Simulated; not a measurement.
## Run report: Ar⁴⁺, atomic calculation

System: the Ar⁴⁺ ion in the configuration [Ne] 3s2 3p2 (high spin).
Method: scalar-relativistic Kohn-Sham, exchange-only LDA, spin-polarised, spherical densities, point nucleus (the in-house radial solver).

## Input
```
Z 18
configuration [Ne] 3s2 3p2
relativity scalar-relativistic
functional lda,
spin polarised
nucleus point
c 137.035999084
```

Energies in input and log are in hartree, lengths in bohr.

Hardware: 1 thread of Arm Neoverse N1, 45 GiB of memory available, shared host.

The run was one of a batch that the task file lists, launched with:
```bash
python <driver script> task.json out
```

## Log
```
1s      1   1.0000        -116.80716819
2s      1   1.0000         -13.29594604
2p      1   3.0000         -10.88215475
3s      1   1.0000          -2.99752579
3p      1   2.0000          -2.41128172
1s      2   1.0000        -116.78344562
2s      2   1.0000         -13.26827097
2p      2   3.0000         -10.84870689
3s      2   1.0000          -2.84591212
3p      2   0.0000          -2.26415980
Etot -521.3402629995728
Ekin 524.6823404576141
Encl -1213.856315675975
Eh 194.07341275942787
Exc -26.239700540639763
err 3.315223736232903e-09
it 13
```

## Orbitals

```tsv
orbital	occupation	energy (eV)	⟨r⟩ (bohr)	outer maximum (bohr)
1s up	1	−3178.5	0.08595	0.0562
1s down	1	−3177.8	0.08594	0.0562
2s up	1	−361.801	0.4147	0.339
2s down	1	−361.048	0.4141	0.339
2p up	3	−296.119	0.3759	0.280
2p down	3	−295.208	0.3754	0.280
3s up	1	−81.567	1.255	1.11
3s down	1	−77.441	1.261	1.11
3p up	2	−65.614	1.333	1.17
3p down	0	−61.611	1.347	1.17
```

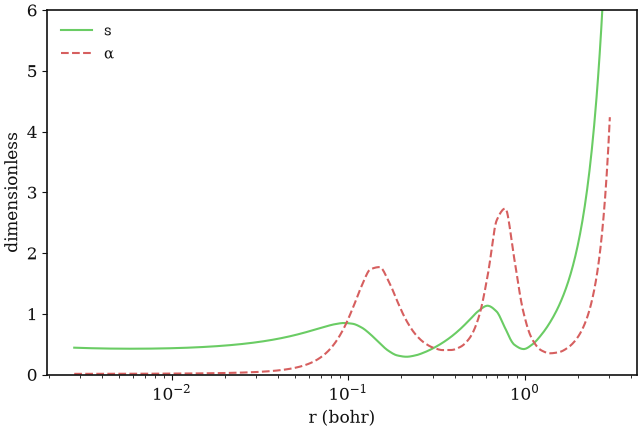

**Figure 1.** The reduced density gradient s and the kinetic indicator α = (τ − τW)/τunif, the ingredients of GGAs and meta-GGAs. s starts near 0.44 at the inner end, has maxima between the shells at r = 0.094 bohr (0.85) and 0.61 bohr (1.13), and grows in the tail, to 8.8 at 3.0 bohr (off the top of the plot). α peaks at r = 0.15 bohr (1.8) and 0.77 bohr (2.7), where shells overlap, and is small where one s orbital dominates. In the tail α rises again, to 4.2 at the end, as it does where the highest occupied level has l > 0.

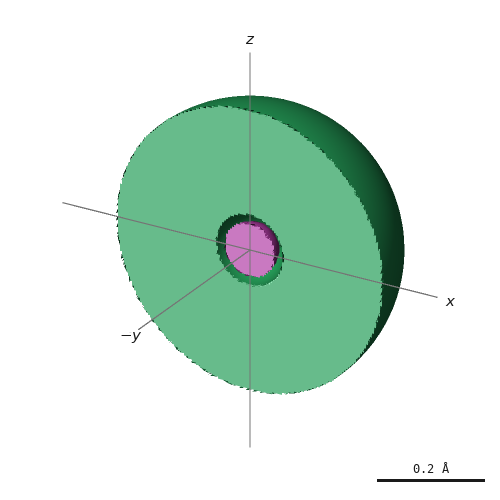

**Figure 2.** One occupied orbital of down spin is shown. The surface of constant |ψ| that holds about 80 % of the electron is drawn, green where ψ is positive and pink where it is negative, with the half in front of the xz plane cut away and the cut face painted. The radial function comes from the spherical calculation and is multiplied by a real spherical harmonic; the overall sign is chosen so that the largest lobe of P(r) is positive; at the scalar-relativistic level it is the large component. It is 2s of down spin. It has no angular node and 1 radial node, at r = 0.117 bohr. The outermost maximum of P² lies at 0.339 bohr, ⟨r⟩ = 0.414 bohr, 90 % of the charge lies within 0.646 bohr, and the eigenvalue is −361.0 eV, with 1 electron in the shell for this spin.

## Key numbers

| quantity | value |
| --- | --- |
| outcome | converged |
| total energy | −521.340263 hartree |
| kinetic energy | 524.682340 hartree |
| electron–nucleus energy | −1213.8563 hartree |
| Hartree energy | 194.073413 hartree |
| exchange–correlation energy | −26.239701 hartree |
| radius at density 0.001 e/bohr³ | 2.78 bohr |
| SCF iterations | 13 |

Cost: the run behind this took 0.13 s of wall time on one thread of Arm Neoverse N1. The machine was shared with other jobs.
